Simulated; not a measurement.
# Br_i in SrBr₂: formation energy and charge states

A Br interstitial, placed in a void with 9 neighbours (Br_i) in SrBr₂ (Pnma), in a supercell of 48 atoms, by LDA, at geometries from PBEsol. Zero on the horizontal axis is the valence edge.

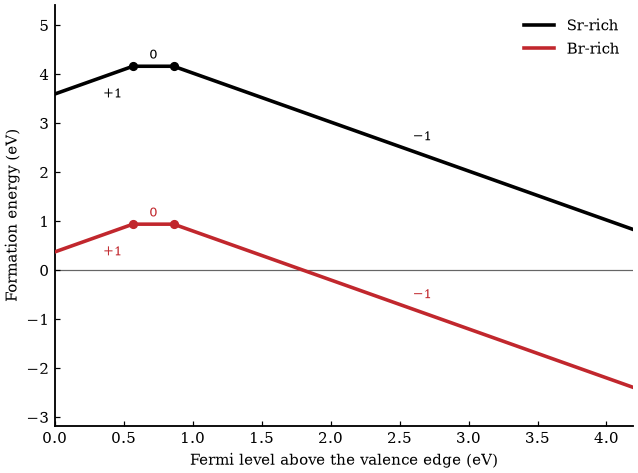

As the Fermi level rises through the gap, the lowest state goes +1 → 0 → −1. The transition levels are ε(+1/0) = 0.57 eV and ε(0/−1) = 0.86 eV, counted from the valence edge. Going from Sr-rich to Br-rich conditions lowers all formation energies by 3.22 eV and leaves the transition levels where they are. Under Br-rich conditions the energy falls below zero for some positions of the Fermi level, where the crystal would take up the defect by itself. Each limit is set by that element alone; where another compound of these elements is stable, the true range is narrower. Charge states from +1 to −1 were run. Only this site was run; in some charge states another one may be lower. The corrections for finite cell size reach 0.41 eV. The gap of 4.20 eV is that of LDA, which is as a rule too small; with a hybrid functional levels can move by an eV or more too. The host's structure is taken as given; whether SrBr₂ has it at room conditions isn't tested.

Values given without a source come from calculations.

Wall times in the study that this comes from, which may hold more runs than are used here, all on 4 threads of Arm Neoverse V1, shared host:

| run | level | formula | atoms | charge | k-mesh | cutoff | wall time |
| --- | --- | --- | --- | --- | --- | --- | --- |
| SCF | LDA | Sr16Br33 | 49 | -1 | 1×1×1 | 420 eV | 13 s |
| SCF | LDA, spin-polarised | Sr16Br33 | 49 | 0 | 1×1×1 | 420 eV | 35 s |
| SCF | LDA | Sr16Br33 | 49 | +1 | 1×1×1 | 420 eV | 14 s |
| SCF | LDA | SrBr2 | 48 | 0 | 1×1×1 | 420 eV | 21 s |
| place-levels (post-processing) | LDA | Sr16Br33 | 49 | 0 | – | – | 0.31 s |

Each time is that of one step. Some steps read the files of earlier runs, which need not all be listed here.
